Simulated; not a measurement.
# TaRu: scans of the energy surface, part 2 of 3

This session takes TaRu and sets out to relax the cell, disturb the structure and relax it again and break the symmetry and see whether a relaxation comes back.

DFT r2SCAN, scalar-relativistic, plane waves, PAW. Earlier steps stand in the parts before.

## Step 3: Relaxing cell and atoms

Input file input.yaml:

```yaml
crystal:
  lattice:
    - [1.654122, -2.341613, 0.0]
    - [1.654122, 2.341613, 0.0]
    - [0.0, 0.0, 4.162423]
  atoms:
    - { symbol: Ta, position: [0.5, 0.5, 0.5] }
    - { symbol: Ru, position: [0.0, 0.0, 0.0] }
basis:
  ecutwfc: 500
kpoints:
  mp_grid: { grid: [16, 16, 10] }
hamiltonian:
  xc: r2scan
scf:
  occupations: { method: gaussian, width: 0.1 }
output:
  forces: true
  stress: true
  eigenvalues: true
relax:
  adjacent_minimum: "off"
  f_tol: 0.005
  max_steps: 80
  cell: { stress_tol: 0.05 }
```

Command:

```console
> dft run input.yaml --threads 1 --pin off --max-ram 2560MiB --backend cpu --events-out ev --progress --plain --runs-dir out
```

Log:

```text
Warning: RAYON_NUM_THREADS=1 ignored (pool sized by the plan → 1); use --threads N
Engine: dft, x86_64-unknown-linux-gnu
Pseudopotentials: kind: paw
Pseudopotential: Ta, paw, valence charge 13, recommended cutoff 500 eV (meta_gga), Ta.paw
Pseudopotential: Ru, paw, valence charge 16, recommended cutoff 500 eV (meta_gga), Ru.paw
Functional definition: r2SCAN
  parameter k0 = 0.174
  parameter k1 = 0.065
  parameter a1 = 4.9479
  exchange = r2scan_x(k0 = k0, k1 = k1, a1 = a1)
  correlation = r2scan_c
Crystal: 2 atoms, lattice volume = 32.245 Å³
Basis set: ecut = 500 eV, 817 PW (Γ), exchange–correlation on 96×96×128 points (64 copies of the dense FFT grid, shifted against one another)
Bands: 19, of which v1, the nominal top of the filled ones, is band 15 counted from 1 (14 counted from 0)
Symmetry: 8 space group operations
Space group: Cmmm (ITA 65), of the structure as read, at distance tolerance 3.2e-5 Å
k-points: 438 of 2560
Non-local potential: Ta, projectors of the file, l = 0: 3, l = 1: 2, l = 2: 2, l = 3: 1
Non-local potential: Ru, projectors of the file, l = 0: 3, l = 1: 2, l = 2: 2, l = 3: 1
PAW form: soft (Blöchl's): semilocal exchange-correlation on the pseudo side does not see the compensation charge
PAW frozen core: Ta, regenerated for the run's functional (the file was generated under x = pbe(κ = 0.804, μ = 0.2195149727645171), c = pbe(β = 0.06672455060314922))
PAW frozen core: Ru, regenerated for the run's functional (the file was generated under x = pbe(κ = 0.804, μ = 0.2195149727645171), c = pbe(β = 0.06672455060314922))
PAW one-centre angular grid: Ta, 590 points (default); XC on 160 Gauss nodes
PAW one-centre angular grid: Ru, 590 points (default); XC on 160 Gauss nodes
Initial density: superposition of atomic densities (neutral atoms: chi_scale 0, normalization atom), corrected by the library's trained network
Initial wavefunctions: pseudopotential atomic-orbital guess
Functional: x = r2scan, c = r2scan; τ floored in thin density (d = 2e-4 eV/Å³)
SCF iter   1: F=—  HF=-15835.310815 eV  |F-HF|=—  |Δ(HF+E_count)|=         —  Δρ=1.09e-2  dr2=4.13e-2  dr2_τ=3.26e-2  ethr=1.77e-3  ⟨swp⟩=5.3  Hψ=37246  notcnv=0
preconditioner: auto → none  [metal: Δε(μ)=0.000 eV  Ē_g=5.751 eV  σ=0.100 eV  W_gap=0.00  n_scr=6 (ndim 8)  ℏωp=23.6 eV  f_vac=0.000  D(μ)=2.27/eV (n_scr^D=22)  sad-step TF]
SCF iter   2: F=—  HF=-15835.329306 eV  |F-HF|=—  |Δ(HF+E_count)|=   1.85e-2  Δρ=6.63e-3  dr2=2.07e-2  dr2_τ=3.04e-3  ethr=1.42e-4  ⟨swp⟩=2.2  Hψ=15959  notcnv=0  defer=11
SCF iter   3: F=—  HF=-15835.328591 eV  |F-HF|=—  |Δ(HF+E_count)|=   7.15e-4  Δρ=4.68e-3  dr2=8.63e-3  dr2_τ=9.10e-4  ethr=7.13e-5  ⟨swp⟩=2.1  Hψ=9725  notcnv=0  defer=11
SCF iter   4: F=—  HF=-15835.328351 eV  |F-HF|=—  |Δ(HF+E_count)|=   2.40e-4  Δρ=1.86e-3  dr2=1.27e-3  dr2_τ=2.51e-5  ethr=2.98e-5  ⟨swp⟩=1.0  Hψ=8196  notcnv=0  defer=11
SCF iter   5: F=—  HF=-15835.328328 eV  |F-HF|=—  |Δ(HF+E_count)|=   2.34e-5  Δρ=4.14e-4  dr2=4.75e-5  dr2_τ=2.05e-6  ethr=4.38e-6  ⟨swp⟩=1.0  Hψ=8206  notcnv=0  defer=11
SCF iter   6: F=—  HF=-15835.328337 eV  |F-HF|=—  |Δ(HF+E_count)|=   9.04e-6  Δρ=7.60e-5  dr2=1.16e-6  dr2_τ=1.77e-7  ethr=1.64e-7  ⟨swp⟩=2.3  Hψ=12152  notcnv=0  defer=11
SCF iter   7: F=—  HF=-15835.328337 eV  |F-HF|=—  |Δ(HF+E_count)|=   4.49e-7  Δρ=2.41e-5  dr2=3.13e-7  dr2_τ=1.08e-8  ethr=4.02e-9  ⟨swp⟩=2.1  Hψ=12959  notcnv=0  defer=11
SCF iter   8: F=-15835.328337 eV  HF=-15835.328337 eV  |F-HF|=6.20e-9  |Δ(HF+E_count)|=  5.60e-10  Δρ=4.37e-6  dr2=9.05e-9  dr2_τ=1.26e-9  ethr=3.45e-10  ⟨swp⟩=5.6  Hψ=29893  notcnv=0
SCF 1 converged in 8 iterations: F = -15835.328337 eV  dr2 = 9.05e-9
relax step   1: F+E_penalty+E_count = -15835.32833716 eV  Δ(F+E_penalty+E_count) = +0.000e0 eV  max|allowed force component| = 4.204e-30 eV/Å  Δτ_max = 0.0000 Å  P = -5.199 GPa  Ω = 32.245 Å³  (8 SCF iters, dr2 threshold 1.00e-7 eV, accepted)
Crystal: 2 atoms, lattice volume = 29.991 Å³
Basis set: ecut = 500 eV, 739 PW (Γ), exchange–correlation on 96×96×128 points (64 copies of the dense FFT grid, shifted against one another)
Initial density: handed on by an earlier stage of this run
Initial wavefunctions: those handed on with the density
iter 1 solved again at ethr=1.73e-3 eV; its pass at ethr=3.10e-3 eV (dr2=5.03e-1 eV) is discarded
SCF iter   1: F=—  HF=-15835.111459 eV  |F-HF|=—  |Δ(HF+E_count)|=         —  Δρ=2.68e-2  dr2=5.00e-1  dr2_τ=1.86e-1  ethr=1.73e-3  ⟨swp⟩=1.0  Hψ=46565  notcnv=0
preconditioner: auto → none  [metal: Δε(μ)=0.004 eV  Ē_g=6.175 eV  σ=0.100 eV  W_gap=0.03  n_scr=6 (ndim 8)  ℏωp=24.4 eV  f_vac=0.000  D(μ)=2.33/eV (n_scr^D=22)]
SCF iter   2: F=—  HF=-15835.877474 eV  |F-HF|=—  |Δ(HF+E_count)|=   7.66e-1  Δρ=9.10e-2  dr2=5.45e0  dr2_τ=3.50e-1  ethr=1.73e-3  ⟨swp⟩=3.1  Hψ=17258  notcnv=0  defer=1  recentre
SCF iter   3: F=—  HF=-15835.271882 eV  |F-HF|=—  |Δ(HF+E_count)|=   6.06e-1  Δρ=3.82e-3  dr2=3.01e-3  dr2_τ=5.22e-4  ethr=1.73e-3  ⟨swp⟩=2.4  Hψ=15853  notcnv=0  defer=134
SCF iter   4: F=—  HF=-15835.272467 eV  |F-HF|=—  |Δ(HF+E_count)|=   5.85e-4  Δρ=1.43e-3  dr2=6.76e-4  dr2_τ=1.46e-4  ethr=1.04e-5  ⟨swp⟩=2.1  Hψ=14482  notcnv=0  defer=132
SCF iter   5: F=—  HF=-15835.272583 eV  |F-HF|=—  |Δ(HF+E_count)|=   1.16e-4  Δρ=6.28e-4  dr2=1.50e-4  dr2_τ=6.99e-6  ethr=2.33e-6  ⟨swp⟩=1.0  Hψ=8186  notcnv=0  defer=132
SCF iter   6: F=—  HF=-15835.272597 eV  |F-HF|=—  |Δ(HF+E_count)|=   1.37e-5  Δρ=1.59e-4  dr2=1.00e-5  dr2_τ=3.69e-7  ethr=5.17e-7  ⟨swp⟩=1.1  Hψ=8213  notcnv=0  defer=132
SCF iter   7: F=—  HF=-15835.272597 eV  |F-HF|=—  |Δ(HF+E_count)|=   2.84e-7  Δρ=8.08e-5  dr2=1.99e-6  dr2_τ=1.13e-7  ethr=3.46e-8  ⟨swp⟩=1.3  Hψ=8323  notcnv=0  defer=132
SCF iter   8: F=-15835.272596 eV  HF=-15835.272596 eV  |F-HF|=4.69e-8  |Δ(HF+E_count)|=   7.16e-8  Δρ=1.88e-5  dr2=8.07e-8  dr2_τ=6.11e-9  ethr=6.90e-10  ⟨swp⟩=5.5  Hψ=35050  notcnv=0
SCF 2 converged in 8 iterations: F = -15835.272596 eV  dr2 = 8.07e-8
relax step   2: F+E_penalty+E_count = -15835.27259644 eV  Δ(F+E_penalty+E_count) = +5.574e-2 eV  max|allowed force component| = 4.733e-30 eV/Å  Δτ_max = 0.0000 Å  P = +14.340 GPa  Ω = 29.991 Å³  energy of the carried Pulay correction = +1.251e-3 eV  (8 SCF iters, dr2 threshold 2.00e-7 eV, rejected (line search))
Crystal: 2 atoms, lattice volume = 31.625 Å³
Basis set: ecut = 500 eV, 789 PW (Γ), exchange–correlation on 96×96×128 points (64 copies of the dense FFT grid, shifted against one another)
iter 1 solved again at ethr=1.33e-3 eV; its pass at ethr=3.10e-3 eV (dr2=3.85e-1 eV) is discarded
SCF iter   1: F=—  HF=-15835.232768 eV  |F-HF|=—  |Δ(HF+E_count)|=         —  Δρ=2.32e-2  dr2=3.86e-1  dr2_τ=1.04e-1  ethr=1.33e-3  ⟨swp⟩=1.0  Hψ=52023  notcnv=0
preconditioner: auto → none  [metal: Δε(μ)=0.002 eV  Ē_g=5.926 eV  σ=0.100 eV  W_gap=0.01  n_scr=6 (ndim 8)  ℏωp=23.8 eV  f_vac=0.000  D(μ)=2.08/eV (n_scr^D=22)]
SCF iter   2: F=—  HF=-15835.856655 eV  |F-HF|=—  |Δ(HF+E_count)|=   6.24e-1  Δρ=8.50e-2  dr2=5.02e0  dr2_τ=3.15e-1  ethr=1.33e-3  ⟨swp⟩=3.1  Hψ=17176  notcnv=0  recentre
SCF iter   3: F=—  HF=-15835.340877 eV  |F-HF|=—  |Δ(HF+E_count)|=   5.16e-1  Δρ=3.65e-3  dr2=4.27e-3  dr2_τ=4.18e-4  ethr=1.33e-3  ⟨swp⟩=2.4  Hψ=16307  notcnv=0  defer=106
SCF iter   4: F=—  HF=-15835.340683 eV  |F-HF|=—  |Δ(HF+E_count)|=   1.94e-4  Δρ=1.26e-3  dr2=6.31e-4  dr2_τ=1.35e-4  ethr=1.47e-5  ⟨swp⟩=2.0  Hψ=14603  notcnv=0  defer=105
SCF iter   5: F=—  HF=-15835.340722 eV  |F-HF|=—  |Δ(HF+E_count)|=   3.94e-5  Δρ=8.76e-4  dr2=3.54e-4  dr2_τ=1.11e-5  ethr=2.18e-6  ⟨swp⟩=1.0  Hψ=8212  notcnv=0  defer=105
SCF iter   6: F=—  HF=-15835.340714 eV  |F-HF|=—  |Δ(HF+E_count)|=   8.10e-6  Δρ=4.03e-4  dr2=7.12e-5  dr2_τ=2.65e-6  ethr=1.22e-6  ⟨swp⟩=1.0  Hψ=8212  notcnv=0  defer=105
SCF iter   7: F=—  HF=-15835.340708 eV  |F-HF|=—  |Δ(HF+E_count)|=   6.59e-6  Δρ=2.08e-4  dr2=1.87e-5  dr2_τ=8.86e-7  ethr=2.45e-7  ⟨swp⟩=1.0  Hψ=8212  notcnv=0  defer=105
SCF iter   8: F=—  HF=-15835.340707 eV  |F-HF|=—  |Δ(HF+E_count)|=   9.45e-7  Δρ=3.64e-5  dr2=6.25e-7  dr2_τ=2.60e-8  ethr=6.45e-8  ⟨swp⟩=1.7  Hψ=9765  notcnv=0  defer=105
SCF iter   9: F=—  HF=-15835.340707 eV  |F-HF|=—  |Δ(HF+E_count)|=   6.05e-7  Δρ=3.80e-6  dr2=5.38e-9  dr2_τ=7.27e-10  ethr=2.16e-9  ⟨swp⟩=1.8  Hψ=9825  notcnv=0  defer=105
SCF iter  10: F=—  HF=-15835.340707 eV  |F-HF|=—  |Δ(HF+E_count)|=  5.49e-10  Δρ=6.55e-7  dr2=3.59e-11  dr2_τ=2.93e-11  ethr=1.85e-11  ⟨swp⟩=2.6  Hψ=14666  notcnv=0  defer=105
SCF iter  11: F=—  HF=-15835.340707 eV  |F-HF|=—  |Δ(HF+E_count)|=  1.27e-11  Δρ=2.46e-7  dr2=4.10e-11  dr2_τ=2.21e-12  ethr=1.00e-12  ⟨swp⟩=7.2  Hψ=39632  notcnv=0
SCF iter  12: F=-15835.340707 eV  HF=-15835.340707 eV  |F-HF|=0.00e0  |Δ(HF+E_count)|=  5.46e-12  Δρ=7.67e-8  dr2=4.26e-12  dr2_τ=3.28e-13  ethr=1.00e-12  ⟨swp⟩=4.9  Hψ=35188  notcnv=0
SCF 3 converged in 12 iterations: F = -15835.340707 eV  dr2 = 4.26e-12
relax step   3: F+E_penalty+E_count = -15835.34070729 eV  Δ(F+E_penalty+E_count) = -1.237e-2 eV  max|allowed force component| = 9.861e-32 eV/Å  Δτ_max = 0.0000 Å  P = -0.487 GPa  Ω = 31.625 Å³  energy of the carried Pulay correction = +3.333e-4 eV  (12 SCF iters, accepted)
[... from here on, the SCF cycles and remarks between the steps are left out ...]
relax step   4: F+E_penalty+E_count = -15835.34160361 eV  Δ(F+E_penalty+E_count) = -8.963e-4 eV  max|allowed force component| = 1.578e-30 eV/Å  Δτ_max = 0.0000 Å  P = +0.192 GPa  Ω = 31.547 Å³  energy of the carried Pulay correction = +3.734e-4 eV  (6 SCF iters, dr2 threshold 2.00e-7 eV, accepted)
relax step   5: F+E_penalty+E_count = -15835.34760406 eV  Δ(F+E_penalty+E_count) = -6.000e-3 eV  max|allowed force component| = 1.972e-31 eV/Å  Δτ_max = 0.0000 Å  P = +2.061 GPa  Ω = 31.364 Å³  energy of the carried Pulay correction = +4.604e-4 eV  (8 SCF iters, dr2 threshold 2.00e-7 eV, accepted)
relax step   6: F+E_penalty+E_count = -15835.38136198 eV  Δ(F+E_penalty+E_count) = -3.376e-2 eV  max|allowed force component| = 1.893e-29 eV/Å  Δτ_max = 0.0000 Å  P = +5.432 GPa  Ω = 31.033 Å³  energy of the carried Pulay correction = +6.162e-4 eV  (9 SCF iters, dr2 threshold 2.00e-7 eV, accepted)
relax step   7: F+E_penalty+E_count = -15835.46699599 eV  Δ(F+E_penalty+E_count) = -8.563e-2 eV  max|allowed force component| = 1.183e-30 eV/Å  Δτ_max = 0.0000 Å  P = +5.013 GPa  Ω = 31.099 Å³  energy of the carried Pulay correction = +5.524e-4 eV  (8 SCF iters, dr2 threshold 2.00e-7 eV, accepted)
relax step   8: F+E_penalty+E_count = -15835.57170660 eV  Δ(F+E_penalty+E_count) = -1.047e-1 eV  max|allowed force component| = 1.972e-30 eV/Å  Δτ_max = 0.0000 Å  P = +4.958 GPa  Ω = 31.081 Å³  energy of the carried Pulay correction = +5.363e-4 eV  (8 SCF iters, dr2 threshold 2.00e-7 eV, accepted)
relax step   9: F+E_penalty+E_count = -15835.65818942 eV  Δ(F+E_penalty+E_count) = -8.648e-2 eV  max|allowed force component| = 1.104e-29 eV/Å  Δτ_max = 0.0000 Å  P = +5.641 GPa  Ω = 30.918 Å³  energy of the carried Pulay correction = +6.021e-4 eV  (7 SCF iters, dr2 threshold 2.00e-7 eV, accepted)
relax step  10: F+E_penalty+E_count = -15835.71064993 eV  Δ(F+E_penalty+E_count) = -5.246e-2 eV  max|allowed force component| = 4.733e-30 eV/Å  Δτ_max = 0.0000 Å  P = +3.316 GPa  Ω = 31.061 Å³  energy of the carried Pulay correction = +5.077e-4 eV  (7 SCF iters, dr2 threshold 2.00e-7 eV, accepted)
relax step  11: F+E_penalty+E_count = -15835.71416852 eV  Δ(F+E_penalty+E_count) = -3.519e-3 eV  max|allowed force component| = 4.733e-30 eV/Å  Δτ_max = 0.0000 Å  P = -2.466 GPa  Ω = 31.695 Å³  energy of the carried Pulay correction = +1.520e-4 eV  (8 SCF iters, dr2 threshold 2.00e-7 eV, accepted)
relax step  12: F+E_penalty+E_count = -15835.71670969 eV  Δ(F+E_penalty+E_count) = -2.541e-3 eV  max|allowed force component| = 8.086e-30 eV/Å  Δτ_max = 0.0000 Å  P = -0.047 GPa  Ω = 31.410 Å³  energy of the carried Pulay correction = +3.086e-4 eV  (7 SCF iters, dr2 threshold 2.00e-7 eV, accepted)
relax step  13: F+E_penalty+E_count = -15835.71672047 eV  Δ(F+E_penalty+E_count) = -1.078e-5 eV  max|allowed force component| = 9.269e-30 eV/Å  Δτ_max = 0.0000 Å  P = -0.005 GPa  Ω = 31.404 Å³  energy of the carried Pulay correction = +3.117e-4 eV  (5 SCF iters, dr2 threshold 2.77e-8 eV, accepted)
relax step  14: F+E_penalty+E_count = -15835.72868484 eV  Δ(F+E_penalty+E_count) = -1.196e-2 eV  max|allowed force component| = 3.155e-30 eV/Å  Δτ_max = 0.0000 Å  P = +0.529 GPa  Ω = 31.404 Å³  stress off target by 1.55e0 GPa  SCF on the basis re-selected at this cell (its energy is not comparable with the rows above)  (9 SCF iters)
relax step  15: F+E_penalty+E_count = -15835.72978345 eV  Δ(F+E_penalty+E_count) = -1.099e-3 eV  max|allowed force component| = 1.676e-30 eV/Å  Δτ_max = 0.0000 Å  P = +0.059 GPa  Ω = 31.454 Å³  energy of the carried Pulay correction = -2.417e-5 eV  (5 SCF iters, dr2 threshold 2.00e-7 eV, accepted)
relax step  16: F+E_penalty+E_count = -15835.72983639 eV  Δ(F+E_penalty+E_count) = -5.294e-5 eV  max|allowed force component| = 4.622e-33 eV/Å  Δτ_max = 0.0000 Å  P = -0.002 GPa  Ω = 31.460 Å³  energy of the carried Pulay correction = -2.621e-5 eV  (5 SCF iters, dr2 threshold 2.00e-7 eV, accepted)
iter 1 solved again at ethr=5.26e-8 eV; its pass at ethr=3.10e-3 eV (dr2=1.52e-5 eV) is discarded
SCF iter   1: F=—  HF=-15835.729848 eV  |F-HF|=—  |Δ(HF+E_count)|=         —  Δρ=1.42e-4  dr2=1.46e-7  dr2_τ=2.33e-7  ethr=5.26e-8  ⟨swp⟩=3.3  Hψ=61072  notcnv=0
SCF iter   2: F=—  HF=-15835.729861 eV  |F-HF|=—  |Δ(HF+E_count)|=   1.34e-5  Δρ=7.22e-5  dr2=1.36e-7  dr2_τ=7.95e-7  ethr=5.05e-10  ⟨swp⟩=2.0  Hψ=12770  notcnv=0
SCF iter   3: F=—  HF=-15835.729865 eV  |F-HF|=—  |Δ(HF+E_count)|=   3.64e-6  Δρ=5.07e-5  dr2=6.64e-7  dr2_τ=2.70e-7  ethr=4.70e-10  ⟨swp⟩=2.1  Hψ=11571  notcnv=0  recentre
SCF iter   4: F=—  HF=-15835.729866 eV  |F-HF|=—  |Δ(HF+E_count)|=   1.31e-6  Δρ=2.91e-6  dr2=5.63e-10  dr2_τ=7.46e-10  ethr=4.70e-10  ⟨swp⟩=2.0  Hψ=11203  notcnv=0
SCF iter   5: F=—  HF=-15835.729866 eV  |F-HF|=—  |Δ(HF+E_count)|=   5.05e-9  Δρ=7.38e-7  dr2=8.75e-11  dr2_τ=3.50e-11  ethr=1.94e-12  ⟨swp⟩=2.0  Hψ=14741  notcnv=0
SCF iter   6: F=-15835.729866 eV  HF=-15835.729866 eV  |F-HF|=7.28e-12  |Δ(HF+E_count)|=  1.56e-10  Δρ=2.21e-7  dr2=3.06e-12  dr2_τ=1.51e-12  ethr=1.00e-12  ⟨swp⟩=6.0  Hψ=37950  notcnv=0
SCF 17 converged in 6 iterations: F = -15835.729866 eV  dr2 = 3.06e-12
relax step  17: F+E_penalty+E_count = -15835.72986641 eV  Δ(F+E_penalty+E_count) = -3.002e-5 eV  max|allowed force component| = 6.114e-30 eV/Å  Δτ_max = 0.0000 Å  P = -0.001 GPa  Ω = 31.460 Å³  stress off target by 2.07e-2 GPa  SCF on the basis re-selected at this cell (its energy is not comparable with the rows above)  (6 SCF iters)
basis re-selected at this cell: Δ(F+E_penalty+E_count) = -3.002e-5 eV, ΔP = +0.001 GPa vs the last step (what re-selecting the basis moved, of the pressure what is left beyond the Pulay correction that the steps carried, after the strain that the cell walked since its last selection, with what the two solves' SCF thresholds leave and, on support functions, any second-order correction that the steps lacked; it is no measure of the basis error at this ecutwfc). This SCF's stress stands 2.07e-2 GPa from its target on what of the cell is left free (relax.cell.stress_tol is 5.00e-2 GPa) and its largest allowed force component is 6.11e-30 eV/Å (relax.f_tol is 5.00e-3 eV/Å): within both
SCF converged after 6 iterations
Free energy (F): -15835.729866 eV
Harris-Foulkes:  -15835.729866 eV  (|F-HF|=7.28e-12)
Internal energy: -15835.719248 eV  (E = F + TS)
E sigma→0 (E₀):  -15835.724557 eV
Entropy (-TS):   -0.010618 eV (-5.309 meV/atom)
Fermi energy:    21.457977 eV
--- Per-component energies (eV) ---
  E_band       = -197.670638
  E_kinetic    = 881.323653
  E_local      = -1915.877045  (includes V_loc(G=0)·N_el)
  E_nonlocal   = 357.211923
  E_hartree    = 644.039041
  E_xc         = -389.089448
  E_vxc        = -489.607402  (∫ρ·V_xc dr)
  E_paw        = -11901.854713  (= ΣΔE_a)
  E_vpaw       = -348.859757  (= ΣTr[D̂ρ^β])
  E_aug_tail   = 0.000161  (compensation charges beyond the density's cutoff)
  E_vtau       = 30.059747  (kinetic-family band-sum trace: ∫τ·v_τ [+ j·A + Jᵃ·Aᵃ] dr)
  E_ewald      = -3510.405585
  E_core_change = -1.067236  (= ΣΔE_core)
  E_smearing   = -0.010618  (= −TS)
  E_closure    = -0.000000  (closes the sum)
  Σ components = -15835.729866   (vs F -15835.729866, Δ=0.00e0)
--- Forces (eV/Å), atoms counted from 1 ---
  atom   1  Ta    -0.00000000     0.00000000     0.00000000
  atom   2  Ru    -0.00000000     0.00000000     0.00000000
  max |Σ_I F_I| component: 1.30e-29 eV/Å
--- Stress (GPa, compression-positive) ---
        0.020669       0.000000      -0.000000
        0.000000      -0.006427      -0.000000
       -0.000000      -0.000000      -0.017732
  P = ⅓ Tr σ = -0.0012 GPa (-0.012 kbar)
--- Band table (eV; the first three rows and the last of 438) ---
  k-point 0: bands = ["-53.6810", "-48.8644", "-22.8971", "-22.8496", "-22.8494", "-14.6255", "-14.4730", "-14.4729", "12.3383", "15.3218", "15.5782", "18.9486", "18.9514", "19.8808", "21.9563", "23.4621", "26.0238", "26.0787", "26.0818"]
  k-point 1: bands = ["-53.6804", "-48.8643", "-22.9004", "-22.8484", "-22.8482", "-14.6454", "-14.4743", "-14.4742", "12.5392", "15.4563", "15.6791", "18.9799", "18.9826", "19.9326", "21.7129", "23.4185", "25.5413", "25.5439", "25.9118"]
  k-point 2: bands = ["-53.6790", "-48.8642", "-22.9091", "-22.8454", "-22.8452", "-14.6972", "-14.4776", "-14.4775", "13.1171", "15.8138", "15.9768", "19.0767", "19.0789", "20.0758", "21.0652", "23.2071", "24.4717", "24.4734", "25.6149"]
  k-point 437: bands = ["-53.6473", "-48.8126", "-23.0013", "-23.0012", "-22.9000", "-14.9153", "-14.9152", "-14.7285", "17.2585", "17.7718", "17.7729", "18.0675", "18.7565", "18.7581", "21.1396", "21.9329", "25.4824", "26.9139", "29.6507"]
--- Relaxed structure (15 steps of the walk, 14 accepted, 2 SCFs on fresh bases) ---
  F+E_penalty+E_count = -15835.72986641 eV   max|allowed force component| = 6.114e-30 eV/Å   (the final SCF, on the basis selected at the relaxed cell)
  cell:  # Å, volume = 31.4599 Å³
    - [2.149909779011373, -2.150358469332487, -7.079474399706835e-32]
    - [2.149909779011373, 2.150358469332487, 7.004407295183666e-32]
    - [-9.444921306005269e-34, 1.2517669037558984e-31, 3.402488373498305]
  atoms:
    - { symbol: Ta, position: [0.5, 0.5, 0.5] }
    - { symbol: Ru, position: [-5.323881512520735e-35, 5.278400200711432e-35, 2.635549485807631e-82] }
```

It took 9 min on 1 thread of Intel Xeon Platinum 8259CL at 2.50GHz (Skylake/Cascade Lake), shared host; peak memory 0.8 GiB.

Step by step:

| step | energy from step 1 (eV/cell) | largest force component (eV/Å) | pressure (GPa) | volume (Å³) |
| --- | --- | --- | --- | --- |
| 1 | 0.0000 | 0.0000 | -5.20 | 32.24 |
| 2 | 0.0557 | 0.0000 | 14.34 | 29.99 |
| 3 | -0.0124 | 0.0000 | -0.49 | 31.63 |
| 4 | -0.0133 | 0.0000 | 0.19 | 31.55 |
| 5 | -0.0193 | 0.0000 | 2.06 | 31.36 |
| 6 | -0.0530 | 0.0000 | 5.43 | 31.03 |
| 7 | -0.1387 | 0.0000 | 5.01 | 31.10 |
| 8 | -0.2434 | 0.0000 | 4.96 | 31.08 |
| 9 | -0.3299 | 0.0000 | 5.64 | 30.92 |
| 10 | -0.3823 | 0.0000 | 3.32 | 31.06 |
| 11 | -0.3858 | 0.0000 | -2.47 | 31.70 |
| 12 | -0.3884 | 0.0000 | -0.05 | 31.41 |
| 13 | -0.3884 | 0.0000 | 0.00 | 31.40 |
| 14 | -0.4003 | 0.0000 | 0.53 | 31.40 |
| 15 | -0.4014 | 0.0000 | 0.06 | 31.45 |
| 16 | -0.4015 | 0.0000 | 0.00 | 31.46 |
| 17 | -0.4015 | 0.0000 | 0.00 | 31.46 |

Step 1 is the start. Steps 14, 17 each repeat the geometry before them on a plane-wave basis chosen anew, so the energy can jump there without any move. Step 2 was tried and not accepted.

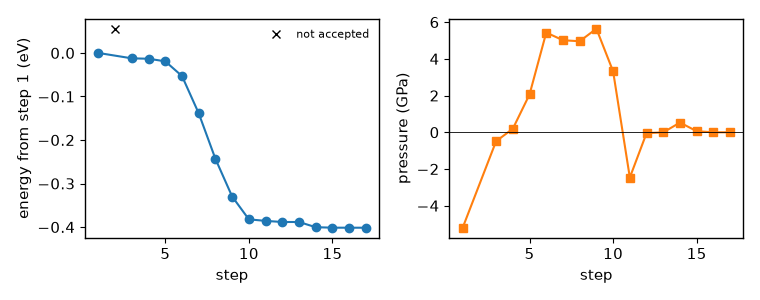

Energy and pressure along the relaxation.

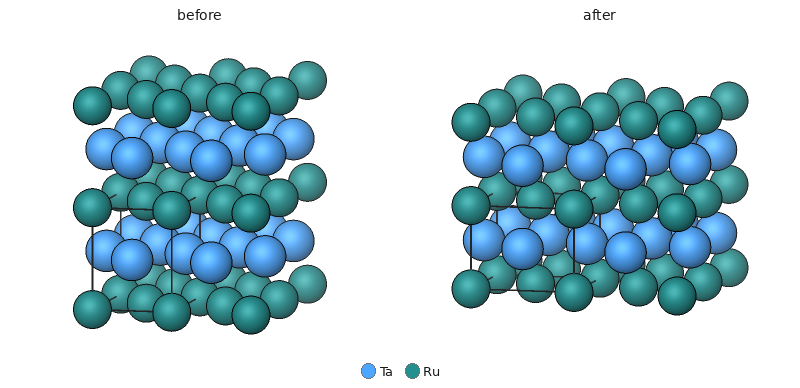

The structure before (left) and after (right) the relaxation, drawn at the same scale.

Lengths and angles in the start's conventional setting:

|  | before | after | change |
| --- | --- | --- | --- |
| a (Å) | 3.308 | 4.300 | +30.0 % |
| b (Å) | 4.683 | 4.301 | -8.2 % |
| c (Å) | 4.162 | 3.402 | -18.3 % |
| volume (Å³/atom) | 16.12 | 15.73 | -2.4 % |
| shortest distance (Å) | 2.658 | 2.742 | +3.1 % |
| space group (0.01 Å) | Cmmm | P4/mmm | changed |

The run keeps the 8 symmetry operations of the start, so it could not have lowered the symmetry.

(Continued in part 3 of 3.)
